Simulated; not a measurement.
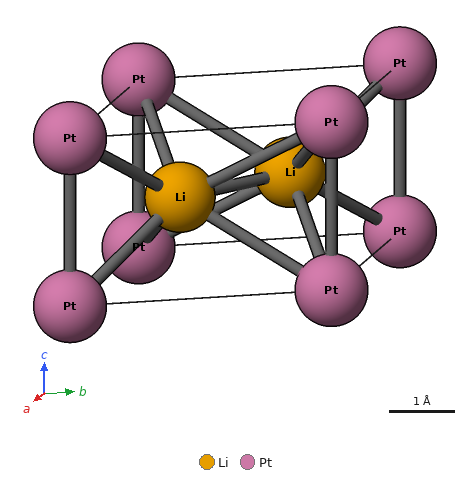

**Figure 1.** The structure as given in the input (ball-and-stick view of the cell of the calculation, seen slightly off an axis). An atom can appear more than once, as a periodic image. Near neighbours in the periodic cell (some may lie outside the picture): Li has 5 Li at 2.42 to 2.66 Å and 6 Pt at 2.76 Å; Pt has 12 Li at 2.76 Å and 2 Pt at 2.66 Å.

## Run report: Li$_{2}$Pt, single-point calculation

The run: single-point calculation of Li$_{2}$Pt (3 atoms in the cell). Method and program: DFT r2SCAN, scalar-relativistic, plane waves, PAW, no spin polarisation.

The structure derives from an entry of the Crystallography Open Database.

Input file:
```yaml
crystal:
  lattice:
    - [4.1859993053, 0.0, 0.0]
    - [-2.0929996527, 3.6251817387, 0.0]
    - [0.0, 0.0, 2.6610002026]
  atoms:
    - { symbol: Li, position: [0.3333333333, 0.6666666667, 0.5] }
    - { symbol: Li, position: [0.6666666667, 0.3333333333, 0.5] }
    - { symbol: Pt, position: [0.0, 0.0, 0.0] }
basis:
  ecutwfc: 500
  ecutrho_ratio: 4
kpoints:
  mp_grid: { grid: [10, 10, 12] }
hamiltonian:
  xc: r2scan
scf:
  occupations: { method: gaussian, width: 0.05 }
output:
  forces: true
  stress: true
  eigenvalues: true
```

Run as:
```bash
dft run input.yaml --threads 4 --pin off --max-ram 9216MiB --backend cpu --events-out ev --progress --plain --runs-dir out
```

What the program printed:
```
Engine: dft, aarch64-unknown-linux-gnu
Pseudopotentials: kind: paw
Pseudopotential: Li, paw, valence charge 3, recommended cutoff 500 eV (meta_gga), Li.paw
Pseudopotential: Pt, paw, valence charge 18, recommended cutoff 500 eV (meta_gga), Pt.paw
Functional definition: r2SCAN
  parameter k0 = 0.174
  parameter k1 = 0.065
  parameter a1 = 4.9479
  exchange = r2scan_x(k0 = k0, k1 = k1, a1 = a1)
  correlation = r2scan_c
Crystal: 3 atoms, lattice volume = 40.381 Å³
Basis set: ecut = 500 eV, 1011 PW (Γ), exchange–correlation on 128×128×80 points (64 copies of the dense FFT grid, shifted against one another)
Bands: 16, of which v1, the nominal top of the filled ones, is band 12 counted from 1 (11 counted from 0)
Symmetry: 24 space group operations
Space group: P6/mmm (ITA 191), of the structure as read, at distance tolerance 3.4e-5 Å
k-points: 98 of 1200
Non-local potential: Li, projectors of the file, l = 0: 3, l = 1: 2, l = 2: 1
Non-local potential: Pt, projectors of the file, l = 0: 3, l = 1: 2, l = 2: 2, l = 3: 1
PAW form: soft (Blöchl's): semilocal exchange-correlation on the pseudo side does not see the compensation charge
PAW frozen core: Pt, regenerated for the run's functional (the file was generated under x = pbe(κ = 0.804, μ = 0.2195149727645171), c = pbe(β = 0.06672455060314922))
PAW one-centre angular grid: Li, 302 points (default); XC on 327 of its mesh's 2665 points in the sphere
PAW one-centre angular grid: Pt, 590 points (default); XC on 160 Gauss nodes
Initial density: superposition of atomic densities (neutral atoms: chi_scale 0, normalization atom), corrected by the library's trained network
Initial wavefunctions: pseudopotential atomic-orbital guess
Functional: x = r2scan, c = r2scan; τ floored in thin density (d = 2e-4 eV/Å³)
SCF iter   1: F=—  HF=-12948.662292 eV  |F-HF|=—  |Δ(HF+E_count)|=         —  Δρ=1.43e-2  dr2=1.33e-1  dr2_τ=2.18e-2  ethr=1.77e-3  ⟨swp⟩=5.8  Hψ=7256  notcnv=0
preconditioner: auto → none  [metal: Δε(μ)=0.031 eV  Ē_g=8.737 eV  σ=0.050 eV  W_gap=0.34  n_scr=8 (ndim 8)  ℏωp=20.2 eV  f_vac=0.000  D(μ)=1.39/eV (n_scr^D=8)  sad-step TF]
SCF iter   2: F=—  HF=-12948.694494 eV  |F-HF|=—  |Δ(HF+E_count)|=   3.22e-2  Δρ=4.56e-3  dr2=1.54e-2  dr2_τ=3.24e-3  ethr=5.56e-4  ⟨swp⟩=2.5  Hψ=3117  notcnv=0  defer=14
SCF iter   3: F=—  HF=-12948.694953 eV  |F-HF|=—  |Δ(HF+E_count)|=   4.59e-4  Δρ=2.11e-3  dr2=1.61e-3  dr2_τ=2.01e-4  ethr=6.42e-5  ⟨swp⟩=2.0  Hψ=2440  notcnv=0  defer=14
SCF iter   4: F=—  HF=-12948.695054 eV  |F-HF|=—  |Δ(HF+E_count)|=   1.01e-4  Δρ=5.23e-4  dr2=1.53e-4  dr2_τ=7.58e-6  ethr=6.72e-6  ⟨swp⟩=2.7  Hψ=2639  notcnv=0  defer=14
SCF iter   5: F=—  HF=-12948.695067 eV  |F-HF|=—  |Δ(HF+E_count)|=   1.30e-5  Δρ=1.40e-4  dr2=9.43e-6  dr2_τ=2.85e-7  ethr=6.38e-7  ⟨swp⟩=2.7  Hψ=2659  notcnv=0  defer=14
SCF iter   6: F=—  HF=-12948.695081 eV  |F-HF|=—  |Δ(HF+E_count)|=   1.40e-5  Δρ=2.09e-5  dr2=2.30e-7  dr2_τ=9.67e-9  ethr=3.93e-8  ⟨swp⟩=2.1  Hψ=2207  notcnv=0  defer=14
SCF iter   7: F=-12948.695081 eV  HF=-12948.695081 eV  |F-HF|=2.12e-9  |Δ(HF+E_count)|=   1.77e-7  Δρ=3.31e-6  dr2=5.42e-9  dr2_τ=6.43e-10  ethr=4.17e-10  ⟨swp⟩=5.5  Hψ=6794  notcnv=0
SCF 1 converged in 7 iterations: F = -12948.695081 eV  dr2 = 5.42e-9
  greatest PAW one-centre occupation: 1.000 electrons in one spin orbital (limit 2), on the Pt atom at site 2 (counted from 0), in its partial waves of l = 0
```

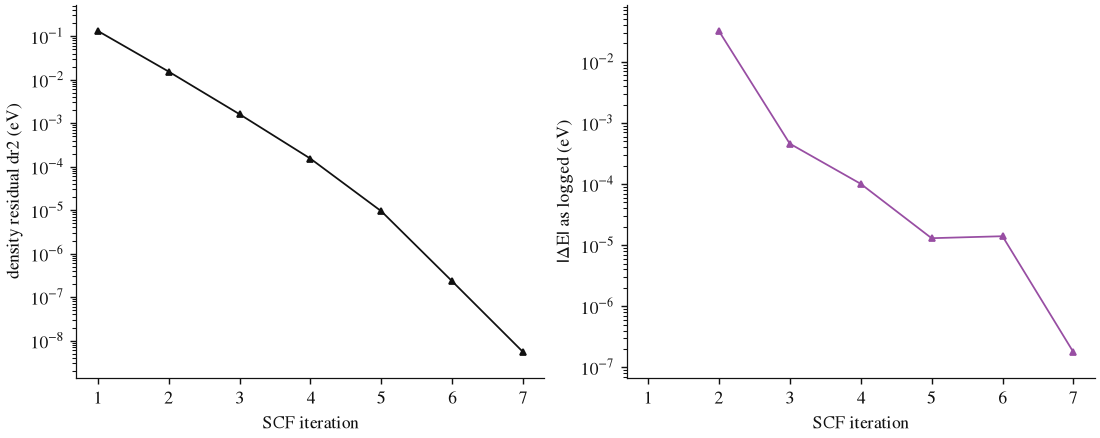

**Figure 2.** Convergence of the self-consistent field: density residual dr2 and size of the energy change against the SCF iteration. The residual falls at every step.

```
SCF converged after 7 iterations
Free energy (F): -12948.695081 eV
Harris-Foulkes:  -12948.695081 eV  (|F-HF|=2.12e-9)
Internal energy: -12948.693241 eV  (E = F + TS)
E sigma→0 (E₀):  -12948.694161 eV
Entropy (-TS):   -0.001841 eV (-0.614 meV/atom)
Fermi energy:    10.082551 eV
--- Per-component energies (eV) ---
  E_band       = -503.397870
  E_kinetic    = 685.495746
  E_local      = -2673.946702  (includes V_loc(G=0)·N_el)
  E_nonlocal   = 135.534423
  E_hartree    = 1013.323760
  E_xc         = -272.116517
  E_vxc        = -370.194284  (∫ρ·V_xc dr)
  E_paw        = -9524.244469  (= ΣΔE_a)
  E_vpaw       = -331.349101  (= ΣTr[D̂ρ^β])
  E_aug_tail   = -0.000033  (compensation charges beyond the density's cutoff)
  E_vtau       = 24.418820  (kinetic-family band-sum trace: ∫τ·v_τ [+ j·A + Jᵃ·Aᵃ] dr)
  E_ewald      = -2312.507954
  E_core_change = -0.231494  (= ΣΔE_core)
  E_smearing   = -0.001841  (= −TS)
  E_closure    = 0.000000  (closes the sum)
  Σ components = -12948.695081   (vs F -12948.695081, Δ=0.00e0)
--- Forces (eV/Å), atoms counted from 1 ---
  atom   1  Li    -0.00000000     0.00000000     0.00000000
  atom   2  Li     0.00000000    -0.00000000     0.00000000
  atom   3  Pt     0.00000000    -0.00000000     0.00000000
  max |Σ_I F_I| component: 5.78e-30 eV/Å
--- Stress (GPa, compression-positive) ---
       -0.601320      -0.000000      -0.000000
       -0.000000      -0.601320      -0.000000
       -0.000000      -0.000000      -0.255962
  P = ⅓ Tr σ = -0.4862 GPa (-4.862 kbar)
--- Band table (eV; the first three rows and the last of 98) ---
  k-point 0: bands = ["-89.7084", "-43.3022", "-43.3022", "-43.2096", "-37.3129", "-37.2114", "3.0432", "5.4581", "6.5475", "6.5475", "9.3344", "9.3344", "14.0097", "14.0097", "17.0767", "17.0767"]
  k-point 1: bands = ["-89.7068", "-43.2993", "-43.2993", "-43.2383", "-37.3108", "-37.2098", "3.2664", "5.6049", "6.6161", "6.6161", "8.9591", "8.9591", "14.4900", "14.4900", "17.1000", "17.1000"]
  k-point 2: bands = ["-89.7026", "-43.3165", "-43.2917", "-43.2917", "-37.3051", "-37.2055", "3.8589", "6.0828", "6.8099", "6.8099", "8.1561", "8.1561", "15.6196", "15.6196", "17.1627", "17.1627"]
  k-point 97: bands = ["-89.6852", "-43.6292", "-43.2616", "-43.2613", "-37.2414", "-37.2292", "5.6955", "5.7380", "7.5879", "7.7239", "8.6077", "11.3053", "12.0789", "13.2122", "15.4136", "18.3596"]
```

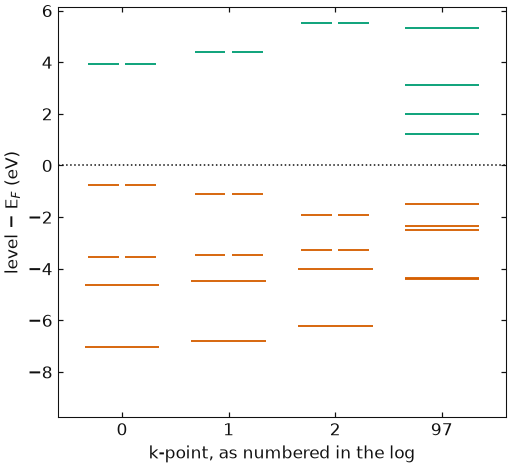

**Figure 3.** Kohn–Sham levels near the Fermi level (dotted) at the few k-points that the log prints; levels within 0.02 eV of each other stand side by side. The system is metallic on the full mesh.

Summary:

| quantity | value |
| --- | --- |
| outcome | converged |
| space group (tolerance 0.01 Å) | P6/mmm (191) |
| electrons treated | 24 |
| free energy | −12948.6951 eV |
| Fermi energy | 10.083 eV |
| gap on the k-point mesh | none (metallic) |
| pressure | −0.49 GPa |
| largest force (length of the vector) | under 0.001 eV/Å |
| hardware | 4 threads of Arm Neoverse V1, 112 GiB of memory available, shared host |
| wall time | 2.9 s (CPU time 9.8 s) |
| peak memory | 0.46 GiB |

Remarks:

Spin–orbit coupling is left out, which matters for Pt.
